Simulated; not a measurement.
# SiCN (sextet): one geometry, many settings

What do other methods and options give for SiCN (sextet) at this geometry, and how long do they take?

The runs use an electronic-structure code, Gaussian basis; the settings change from run to run.

23 further runs of the same task are left out: 8 for a known fault of the program, 4 that didn't finish, 11 set aside as unsound or not needed. Runs told in other sessions of the task aren't counted.

## (1) What is computed

The geometry is a PBE0/def2-TZVP stationary point (not a proven minimum) of the parent state, kept for this charge and spin.

3 atoms, charge 0, spin multiplicity 6.

Atoms are counted from 1 here; the program's logs count them from 0.

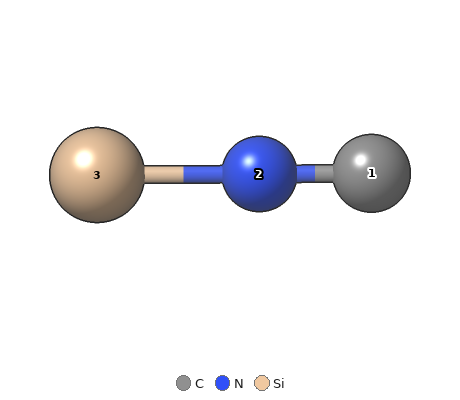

The structure; carbon grey, nitrogen blue, silicon light orange; atoms are numbered from 1 in the order of the file.

## (2) HF (UHF)/def2-mTZVP

Contents of in.yaml:

```yaml
crystal:
  periodic: [false, false, false]
  atoms:
    - {symbol: C, position_ang: [0.000000, 0.000000, -1.356800]}
    - {symbol: N, position_ang: [0.000000, 0.000000, -0.175700]}
    - {symbol: Si, position_ang: [0.000000, 0.000000, 1.532500]}
basis:
  gaussian: {orbitals: def2-mTZVP}
magnetization: {spin_polarized: true, initial_magnetization: 5}
hamiltonian: {xc: hf}
scf: {lower_state_search: off}
output: {orbitals: {seedname: orbitals}}
```

The run is started by

```console
$ dft run in.yaml --threads 1 --pin off --events-out ev --progress --plain --max-ram 2393MiB
```

The log of the run:

```text
Functional definition: HF
  name "HF"
  cite "Fock, Z. Phys. 61, 126 (1930) doi:10.1007/BF01340294"
  parent pbe
  exchange = exact_x
  correlation = 0
these checks for a lower state are left out or cut short: stability, starts, cluster_reference, orbital_swaps, neighbouring_geometries, increment
511 factors; integrals over basis functions are off by at most 1.1e-3 eV
mean field evaluation 1: about -10361.3113 eV, gradient 2.4e1 eV
mean field evaluation 2: about -10361.3196 eV, gradient 2.4e1 eV
mean field evaluation 4: about -10365.9878 eV, gradient 5.1e0 eV
mean field evaluation 8: about -10366.6305 eV, gradient 5.0e-1 eV
mean field evaluation 16: about -10366.6472 eV, gradient 1.1e-6 eV
mean field -10366.64722028 eV, -380.9672585795 hartree, gradient 1.1e-6 eV, S^2 8.921645; 0 other end points of the search recorded, 0 dependent functions left out
reference -10366.64722028 eV, -380.9672585795 hartree; 16, 11 occupied and 44, 49 virtual orbitals, 511 factors
Total energy: -10366.64722028 eV, -380.9672585795 hartree
Checks for a lower state left out: stability, starts, cluster_reference, orbital_swaps, neighbouring_geometries, increment
```

It took 0.3 s on 1 thread of Arm Neoverse V2, shared host.

From the report: ⟨S²⟩ of the determinant 8.922 (pure sextet: 8.75).

## (3) HF (ROHF)/cc-pVDZ

in.yaml: that of step 2 with these lines changed.

```diff
@@ -7,4 +7,4 @@
 basis:
-  gaussian: {orbitals: def2-mTZVP}
-magnetization: {spin_polarized: true, initial_magnetization: 5}
+  gaussian: {orbitals: cc-pVDZ}
+magnetization: {spin_polarized: false, initial_magnetization: 5}
 hamiltonian: {xc: hf}
```

Launched as before.

The log of the run:

```text
Functional definition: HF
  name "HF"
  cite "Fock, Z. Phys. 61, 126 (1930) doi:10.1007/BF01340294"
  parent pbe
  exchange = exact_x
  correlation = 0
these checks for a lower state are left out or cut short: stability, starts, cluster_reference, orbital_swaps, neighbouring_geometries, increment
456 factors; integrals over basis functions are off by at most 9.7e-4 eV
mean field evaluation 1: about -10362.1319 eV, gradient 2.2e1 eV
mean field evaluation 2: about -10362.1375 eV, gradient 2.2e1 eV
mean field evaluation 4: about -10365.2337 eV, gradient 4.4e0 eV
mean field evaluation 8: about -10365.4010 eV, gradient 2.1e-1 eV
mean field -10365.40169979 eV, -380.9214865457 hartree, gradient 2.8e-6 eV, S^2 8.750000; 0 other end points of the search recorded, 0 dependent functions left out
reference -10365.40169979 eV, -380.9214865457 hartree; 16, 11 occupied and 30, 35 virtual orbitals, 456 factors
Total energy: -10365.40169979 eV, -380.9214865457 hartree
Checks for a lower state left out: stability, starts, cluster_reference, orbital_swaps, neighbouring_geometries, increment
```

Wall time 0.21 s (1 thread of Arm Neoverse V2, shared host).

## (4) BCCD(T) on UHF/cc-pVDZ

Contents of in.yaml:

```yaml
crystal:
  periodic: [false, false, false]
  atoms:
    - {symbol: C, position_ang: [0.000000, 0.000000, -1.356800]}
    - {symbol: N, position_ang: [0.000000, 0.000000, -0.175700]}
    - {symbol: Si, position_ang: [0.000000, 0.000000, 1.532500]}
basis:
  gaussian: {orbitals: cc-pVDZ}
magnetization: {spin_polarized: true, initial_magnetization: 5}
correlation: {method: bccd_t, electrons: outside_noble_gas}
output: {forces: true}
```

The command is unchanged.

The log of the run:

```text
Functional definition: HF
  name "HF"
  cite "Fock, Z. Phys. 61, 126 (1930) doi:10.1007/BF01340294"
  parent pbe
  exchange = exact_x
  correlation = 0
456 factors; integrals over basis functions are off by at most 9.7e-4 eV
mean field evaluation 1: about -10361.3444 eV, gradient 2.0e1 eV
mean field evaluation 2: about -10361.3506 eV, gradient 2.0e1 eV
mean field evaluation 4: about -10365.2678 eV, gradient 4.8e0 eV
mean field evaluation 8: about -10365.8373 eV, gradient 4.9e-1 eV
mean field evaluation 16: about -10365.8530 eV, gradient 2.4e-6 eV
mean field evaluation 32: about -10364.2772 eV, gradient 1.1e-4 eV
mean field evaluation 64: about -10364.1499 eV, gradient 1.3e0 eV
mean field evaluation 96: about -10364.2772 eV, gradient 1.4e-2 eV
mean field evaluation 128: about -10363.2043 eV, gradient 1.2e1 eV
mean field evaluation 160: about -10365.8530 eV, gradient 6.0e-3 eV
mean field evaluation 192: about -10363.1829 eV, gradient 4.0e0 eV
mean field evaluation 224: about -10363.5819 eV, gradient 1.1e-1 eV
mean field evaluation 256: about -10359.1642 eV, gradient 1.3e1 eV
mean field evaluation 288: about -10365.8506 eV, gradient 2.3e-1 eV
mean field evaluation 320: about -10364.1933 eV, gradient 1.4e0 eV
mean field evaluation 352: about -10360.4532 eV, gradient 1.8e1 eV
mean field evaluation 384: about -10363.7875 eV, gradient 2.1e-3 eV
mean field evaluation 416: about -10359.3097 eV, gradient 1.3e1 eV
mean field evaluation 448: about -10365.8530 eV, gradient 8.6e-3 eV
mean field evaluation 480: about -10360.4140 eV, gradient 3.3e0 eV
mean field evaluation 512: about -10365.8184 eV, gradient 7.1e-1 eV
mean field evaluation 544: about -10363.5821 eV, gradient 9.2e-4 eV
mean field evaluation 576: about -10360.6722 eV, gradient 6.1e-4 eV
mean field -10365.85296921 eV, -380.9380703909 hartree, gradient 2.4e-6 eV, S^2 8.916624; 11 other end points of the search recorded, 0 dependent functions left out
determinant -10365.85296921 eV, -380.9380703909 hartree, with singles and doubles -10373.30340646 eV, -381.2118689098 hartree
determinant -10364.30087048 eV, -380.8810318148 hartree, with singles and doubles -10371.47260062 eV, -381.1445880363 hartree
determinant -10364.27724766 eV, -380.8801636919 hartree, with singles and doubles -10371.57140378 eV, -381.1482189854 hartree
determinant -10363.78751169 eV, -380.8621662270 hartree, with singles and doubles -10371.53294029 eV, -381.1468054781 hartree
determinant -10363.74152198 eV, -380.8604761366 hartree, with singles and doubles -10370.95103698 eV, -381.1254209261 hartree
determinant -10363.58209512 eV, -380.8546173076 hartree, with singles and doubles -10370.77430269 eV, -381.1189260605 hartree
7 core orbitals not correlated: weight in the atoms' cores, before any rotation towards them, 1.000 or more for the frozen orbitals, at most 0.000 for the correlated occupied ones
reference -10365.85296921 eV, -380.9380703909 hartree; 9, 4 occupied and 30, 35 virtual orbitals, 456 factors
second order -6.69863133 eV of doubles, -0.00000000 eV of singles
cycle   1  -7.42205100 eV  change    2.8e-2 eV  update   1.4e-2
cycle   2  -7.43251121 eV  change   -1.0e-2 eV  update   6.2e-3
cycle   3  -7.42673778 eV  change    5.8e-3 eV  update   4.4e-3
cycle   4  -7.42499345 eV  change    1.7e-3 eV  update   2.2e-3
cycle   5  -7.42699982 eV  change   -2.0e-3 eV  update   9.3e-4
cycle   6  -7.42729297 eV  change   -2.9e-4 eV  update   4.3e-4
cycle   7  -7.42742177 eV  change   -1.3e-4 eV  update   2.0e-4
cycle   8  -7.42740359 eV  change    1.8e-5 eV  update   8.7e-5
cycle   9  -7.42739423 eV  change    9.4e-6 eV  update   3.5e-5
cycle  10  -7.42738945 eV  change    4.8e-6 eV  update   1.3e-5
cycle  11  -7.42738853 eV  change    9.3e-7 eV  update   5.9e-6
cycle  12  -7.42738697 eV  change    1.6e-6 eV  update   2.8e-6
cycle  13  -7.42738835 eV  change   -1.4e-6 eV  update   1.3e-6
perturbative correction -0.30131322 eV, -0.0110730566 hartree
the calculation of the forces begins
Total energy: -10373.58167078 eV, -381.2220949351 hartree
Atom 0 at     0.000000     0.000000    -1.356800 Å, force    -0.000000     0.000000    -7.831954 eV/Å
Atom 1 at     0.000000     0.000000    -0.175700 Å, force    -0.000000    -0.000000     7.688981 eV/Å
Atom 2 at     0.000000     0.000000     1.532500 Å, force     0.000000    -0.000000     0.142974 eV/Å
Dipole moment:    -0.000000     0.000000     0.224260 e Å
```

Wall time 7.5 s (1 thread of Arm Neoverse V2, shared host).

From the report: ⟨S²⟩ of the determinant 8.917 (pure sextet: 8.75); correlation -7.7287 eV; largest double amplitude 0.08.

## (5) CASCI(5,6)/STO-3G

Contents of in.yaml:

```yaml
crystal:
  periodic: [false, false, false]
  atoms:
    - {symbol: C, position_ang: [0.000000, 0.000000, -1.356800]}
    - {symbol: N, position_ang: [0.000000, 0.000000, -0.175700]}
    - {symbol: Si, position_ang: [0.000000, 0.000000, 1.532500]}
basis:
  gaussian: {orbitals: STO-3G}
magnetization: {spin_polarized: false, initial_magnetization: 5}
correlation: {active_space: {window: {electrons: 5, orbitals: 6}, fixed_orbitals: true}}
```

Launched as before.

The log of the run:

```text
Functional definition: HF
  name "HF"
  cite "Fock, Z. Phys. 61, 126 (1930) doi:10.1007/BF01340294"
  parent pbe
  exchange = exact_x
  correlation = 0
229 factors; integrals over basis functions are off by at most 3.2e-5 eV
mean field evaluation 1: about -10236.3504 eV, gradient 1.1e1 eV
mean field evaluation 2: about -10236.4341 eV, gradient 1.1e1 eV
mean field evaluation 4: about -10237.3545 eV, gradient 1.6e0 eV
mean field evaluation 8: about -10237.4177 eV, gradient 2.4e-1 eV
mean field evaluation 16: about -10238.4802 eV, gradient 2.5e-6 eV
mean field evaluation 32: about -10240.6056 eV, gradient 5.0e-5 eV
mean field evaluation 64: about -10240.6056 eV, gradient 4.4e-2 eV
mean field evaluation 96: about -10239.5519 eV, gradient 3.1e0 eV
mean field evaluation 128: about -10239.2739 eV, gradient 4.7e-1 eV
mean field evaluation 160: about -10237.8913 eV, gradient 2.1e0 eV
mean field -10240.60559411 eV, -376.3353142517 hartree, gradient 9.3e-7 eV, S^2 8.750000; 15 other end points of the search recorded, 0 dependent functions left out
reference -10240.60559411 eV, -376.3353142517 hartree; 16, 11 occupied and 3, 8 virtual orbitals, 229 factors
state -10240.60559411 eV, -376.3353142517 hartree
Total energy: -10240.60559411 eV, -376.3353142517 hartree
```

Wall time 0.33 s (1 thread of Arm Neoverse V2, shared host).

From the report: 2 determinants; active occupations 1.00, 1.00, 1.00, 1.00, 1.00, 0.00. With so small a space the active step adds no correlation: the energy is the mean field's.

## (6) CCSD/cc-pVDZ

Contents of in.yaml:

```yaml
crystal:
  periodic: [false, false, false]
  atoms:
    - {symbol: C, position_ang: [0.000000, 0.000000, -1.356800]}
    - {symbol: N, position_ang: [0.000000, 0.000000, -0.175700]}
    - {symbol: Si, position_ang: [0.000000, 0.000000, 1.532500]}
basis:
  gaussian: {orbitals: cc-pVDZ}
magnetization: {spin_polarized: true, initial_magnetization: 5}
hamiltonian: {xc: {name: B3LYP}}
correlation: {method: ccsd, electrons: outside_noble_gas}
accuracy: high
output: {forces: true}
```

The command is unchanged.

The log of the run:

```text
Functional definition: B3LYP
  name "B3LYP"
  cite "Stephens, Devlin, Chabalowski & Frisch, J. Phys. Chem. 98, 11623 (1994) doi:10.1021/j100096a001"
  cite "Becke, Phys. Rev. A 38, 3098 (1988) doi:10.1103/PhysRevA.38.3098"
  cite "Lee, Yang & Parr, Phys. Rev. B 37, 785 (1988) doi:10.1103/PhysRevB.37.785"
  cite "Vosko, Wilk & Nusair, Can. J. Phys. 58, 1200 (1980) doi:10.1139/p80-159"
  parameter a0 = 0.2
  parameter ax = 0.72
  parameter ac = 0.81
  exchange = (1 - a0 - ax)*slater_x + ax*b88_x + a0*exact_x
  correlation = (1 - ac)*vwn_rpa_c + ac*lyp_c
918 factors; integrals over basis functions are off by at most 3.1e-9 eV
mean field evaluation 1: about -10384.2499 eV, gradient 3.9e1 eV
mean field evaluation 2: about -10384.3968 eV, gradient 3.9e1 eV
mean field evaluation 4: about -10391.5680 eV, gradient 1.1e1 eV
mean field evaluation 8: about -10393.0184 eV, gradient 3.7e-1 eV
mean field evaluation 16: about -10393.0340 eV, gradient 5.6e-4 eV
mean field evaluation 32: about -10386.3951 eV, gradient 1.8e1 eV
mean field evaluation 64: about -10388.0342 eV, gradient 2.5e0 eV
mean field evaluation 96: about -10393.0217 eV, gradient 3.6e-1 eV
mean field -10393.03399925 eV, -381.9369548211 hartree, gradient 6.5e-8 eV, S^2 8.770844; 4 other end points of the search recorded, 0 dependent functions left out
7 core orbitals not correlated: weight in the atoms' cores, before any rotation towards them, 1.000 or more for the frozen orbitals, at most 0.000 for the correlated occupied ones
reference -10365.15265352 eV, -380.9123342639 hartree; 9, 4 occupied and 30, 35 virtual orbitals, 918 factors
second order -7.56308421 eV of doubles, -0.35320664 eV of singles
cycle   1  -7.73116249 eV  change    1.8e-1 eV  update   7.3e-2
cycle   2  -7.96965339 eV  change   -2.4e-1 eV  update   2.4e-2
cycle   3  -8.03329514 eV  change   -6.4e-2 eV  update   1.2e-2
cycle   4  -8.03708929 eV  change   -3.8e-3 eV  update   5.3e-3
cycle   5  -8.03972268 eV  change   -2.6e-3 eV  update   3.0e-3
cycle   6  -8.04045795 eV  change   -7.4e-4 eV  update   1.4e-3
cycle   7  -8.04066967 eV  change   -2.1e-4 eV  update   4.4e-4
cycle   8  -8.04077736 eV  change   -1.1e-4 eV  update   1.6e-4
cycle   9  -8.04074272 eV  change    3.5e-5 eV  update   6.6e-5
cycle  10  -8.04075471 eV  change   -1.2e-5 eV  update   2.9e-5
cycle  11  -8.04075871 eV  change   -4.0e-6 eV  update   1.4e-5
cycle  12  -8.04075681 eV  change    1.9e-6 eV  update   5.3e-6
cycle  13  -8.04075605 eV  change    7.6e-7 eV  update   2.1e-6
cycle  14  -8.04075464 eV  change    1.4e-6 eV  update   6.4e-7
cycle  15  -8.04075496 eV  change   -3.2e-7 eV  update   2.7e-7
cycle  16  -8.04075492 eV  change    4.4e-8 eV  update   1.2e-7
cycle  17  -8.04075489 eV  change    2.8e-8 eV  update   5.5e-8
cycle  18  -8.04075489 eV  change    5.3e-9 eV  update   3.2e-8
cycle  19  -8.04075487 eV  change    1.2e-8 eV  update   2.1e-8
cycle  20  -8.04075425 eV  change    6.2e-7 eV  update   1.3e-7
cycle  21  -8.04075429 eV  change   -3.6e-8 eV  update   5.2e-8
cycle  22  -8.04075420 eV  change    9.0e-8 eV  update   2.3e-8
cycle  23  -8.04075418 eV  change    1.8e-8 eV  update   9.7e-9
cycle  24  -8.04075418 eV  change    3.2e-9 eV  update   3.8e-9
cycle  25  -8.04075418 eV  change    1.0e-9 eV  update   1.8e-9
cycle  26  -8.04075418 eV  change  -8.8e-10 eV  update  7.3e-10
the calculation of the forces begins
Total energy: -10373.19340769 eV, -381.2078265297 hartree
Atom 0 at     0.000000     0.000000    -1.356800 Å, force    -0.000000    -0.000000    -7.349045 eV/Å
Atom 1 at     0.000000     0.000000    -0.175700 Å, force     0.000000     0.000000     7.320571 eV/Å
Atom 2 at     0.000000     0.000000     1.532500 Å, force    -0.000000    -0.000000     0.028473 eV/Å
Dipole moment:    -0.000000    -0.000000     0.226305 e Å
```

Wall time 16 s (1 thread of Arm Neoverse V2, shared host).

From the report: ⟨S²⟩ of the determinant 8.771 (pure sextet: 8.75); correlation -8.0408 eV; T1 0.018; largest double amplitude 0.08. The orbitals are Kohn-Sham ones, so correlation energy and T1 don't compare with those on Hartree-Fock orbitals.

## (7) CCSDT(Q)/STO-3G

Contents of in.yaml:

```yaml
crystal:
  periodic: [false, false, false]
  atoms:
    - {symbol: C, position_ang: [0.000000, 0.000000, -1.356800]}
    - {symbol: N, position_ang: [0.000000, 0.000000, -0.175700]}
    - {symbol: Si, position_ang: [0.000000, 0.000000, 1.532500]}
basis:
  gaussian: {orbitals: STO-3G, point_charges: [{charge: 1.00, position_ang: [4.156, 0.626, 0.403]}]}
magnetization: {spin_polarized: false, initial_magnetization: 5}
hamiltonian: {xc: {name: PBE0}}
correlation: {method: ccsdt_q, electrons: outside_noble_gas}
accuracy: high
scf: {lower_state_search: off}
output: {forces: true}
```

Launched as before.

The log of the run:

```text
Functional definition: PBE0
  name "PBE0"
  cite "Adamo & Barone, J. Chem. Phys. 110, 6158 (1999) doi:10.1063/1.478522"
  cite "Perdew, Burke & Ernzerhof, Phys. Rev. Lett. 77, 3865 (1996) doi:10.1103/PhysRevLett.77.3865"
  parent pbe
  parameter a = 0.25
  parameter kappa = 0.804
  parameter beta = 0.06672455060314922
  exchange = (1 - a)*pbe_x(kappa = kappa, mu = beta*pi^2/3) + a*exact_x
  correlation = pbe_c(beta = beta)
these checks for a lower state are left out or cut short: starts, cluster_reference, orbital_swaps, neighbouring_geometries, increment
326 factors; integrals over basis functions are off by at most 1.1e-8 eV
mean field evaluation 1: about -10258.5528 eV, gradient 1.6e1 eV
mean field evaluation 2: about -10258.5610 eV, gradient 1.6e1 eV
mean field evaluation 4: about -10260.4695 eV, gradient 2.9e0 eV
mean field evaluation 8: about -10260.5832 eV, gradient 1.3e-1 eV
mean field evaluation 16: about -10260.5833 eV, gradient 2.4e-5 eV
mean field -10260.58326061 eV, -377.0694799541 hartree, gradient 2.2e-8 eV, S^2 8.750000; 0 other end points of the search recorded, 0 dependent functions left out
7 core orbitals not correlated: weight in the atoms' cores, before any rotation towards them, 1.000 or more for the frozen orbitals, at most 0.000 for the correlated occupied ones
reference -10240.44251160 eV, -376.3293210801 hartree; 9, 4 occupied and 3, 8 virtual orbitals, 326 factors
second order -2.68934826 eV of doubles, -0.23766884 eV of singles
cycle   1  -3.18890077 eV  change   -2.6e-1 eV  update   7.7e-2
cycle   2  -3.40785774 eV  change   -2.2e-1 eV  update   3.4e-2
cycle   3  -3.52027274 eV  change   -1.1e-1 eV  update   1.8e-2
cycle   4  -3.53762157 eV  change   -1.7e-2 eV  update   7.4e-3
cycle   5  -3.53941741 eV  change   -1.8e-3 eV  update   4.0e-3
cycle   6  -3.54160023 eV  change   -2.2e-3 eV  update   2.4e-3
cycle   7  -3.54275053 eV  change   -1.2e-3 eV  update   1.2e-3
cycle   8  -3.54345973 eV  change   -7.1e-4 eV  update   7.0e-4
cycle   9  -3.54384986 eV  change   -3.9e-4 eV  update   5.0e-4
cycle  10  -3.54390586 eV  change   -5.6e-5 eV  update   4.2e-4
cycle  11  -3.54394664 eV  change   -4.1e-5 eV  update   3.3e-4
cycle  12  -3.54392877 eV  change    1.8e-5 eV  update   2.3e-4
cycle  13  -3.54389657 eV  change    3.2e-5 eV  update   1.4e-4
cycle  14  -3.54385213 eV  change    4.4e-5 eV  update   8.5e-5
cycle  15  -3.54386968 eV  change   -1.8e-5 eV  update   5.4e-5
cycle  16  -3.54386917 eV  change    5.1e-7 eV  update   3.6e-5
cycle  17  -3.54388404 eV  change   -1.5e-5 eV  update   2.1e-5
cycle  18  -3.54387806 eV  change    6.0e-6 eV  update   1.4e-5
cycle  19  -3.54387499 eV  change    3.1e-6 eV  update   7.8e-6
cycle  20  -3.54387123 eV  change    3.8e-6 eV  update   4.9e-6
cycle  21  -3.54387003 eV  change    1.2e-6 eV  update   2.8e-6
cycle  22  -3.54386954 eV  change    5.0e-7 eV  update   1.7e-6
cycle  23  -3.54386952 eV  change    1.2e-8 eV  update   1.3e-6
cycle  24  -3.54386948 eV  change    3.9e-8 eV  update   8.9e-7
cycle  25  -3.54386981 eV  change   -3.3e-7 eV  update   5.9e-7
cycle  26  -3.54386979 eV  change    2.5e-8 eV  update   3.3e-7
cycle  27  -3.54386985 eV  change   -6.5e-8 eV  update   1.9e-7
cycle  28  -3.54386982 eV  change    3.7e-8 eV  update   1.1e-7
cycle  29  -3.54386979 eV  change    2.8e-8 eV  update   8.4e-8
cycle  30  -3.54386981 eV  change   -1.9e-8 eV  update   5.5e-8
cycle  31  -3.54386984 eV  change   -2.7e-8 eV  update   3.9e-8
cycle  32  -3.54386978 eV  change    6.0e-8 eV  update   3.1e-8
cycle  33  -3.54386932 eV  change    4.5e-7 eV  update   8.2e-8
cycle  34  -3.54386918 eV  change    1.5e-7 eV  update   4.2e-8
cycle  35  -3.54386911 eV  change    6.5e-8 eV  update   2.3e-8
cycle  36  -3.54386910 eV  change    1.2e-8 eV  update   1.8e-8
cycle  37  -3.54386910 eV  change    3.5e-9 eV  update   1.5e-8
cycle  38  -3.54386911 eV  change   -9.6e-9 eV  update   1.3e-8
cycle  39  -3.54386911 eV  change   -4.0e-9 eV  update   1.2e-8
cycle  40  -3.54386911 eV  change   9.9e-10 eV  update   1.1e-8
cycle  41  -3.54386911 eV  change    2.9e-9 eV  update   1.1e-8
cycle  42  -3.54386911 eV  change   3.5e-10 eV  update   1.0e-8
cycle  43  -3.54386911 eV  change  -5.4e-10 eV  update   1.0e-8
cycle  44  -3.54386911 eV  change   -1.3e-9 eV  update   9.8e-9
cycle  45  -3.54386911 eV  change    2.8e-9 eV  update   9.4e-9
cycle  46  -3.54386911 eV  change   1.4e-10 eV  update   8.7e-9
cycle  47  -3.54386910 eV  change    2.7e-9 eV  update   7.8e-9
cycle  48  -3.54386911 eV  change   -2.4e-9 eV  update   6.5e-9
cycle  49  -3.54386911 eV  change  -5.7e-10 eV  update   5.0e-9
cycle  50  -3.54386911 eV  change  -9.6e-10 eV  update   3.8e-9
cycle  51  -3.54386911 eV  change  -5.9e-10 eV  update   2.8e-9
cycle  52  -3.54386911 eV  change  -1.5e-10 eV  update   2.0e-9
cycle  53  -3.54386911 eV  change   2.7e-10 eV  update   1.2e-9
perturbative correction -0.00983162 eV, -0.0003613052 hartree
the calculation of the forces begins
mean field evaluation 32: about -10260.5915 eV, gradient 9.2e-2 eV
Total energy: -10243.99621233 eV, -376.4599171730 hartree
Atom 0 at     0.000000     0.000000    -1.356800 Å, force    -0.151654    -0.022843   -12.297703 eV/Å
Atom 1 at     0.000000     0.000000    -0.175700 Å, force     0.546728     0.082351    11.576520 eV/Å
Atom 2 at     0.000000     0.000000     1.532500 Å, force    -0.325552    -0.049037     0.821573 eV/Å
Dipole moment:    -0.038315    -0.005771     0.534397 e Å
Checks for a lower state left out: starts, cluster_reference, orbital_swaps, neighbouring_geometries, increment
```

It took 11 s on 1 thread of Arm Neoverse V2, shared host.

From the report: correlation -3.5537 eV; T1 0.031; largest double amplitude 0.12. The orbitals are Kohn-Sham ones, so correlation energy and T1 don't compare with those on Hartree-Fock orbitals.

[end of part 1 of 2]
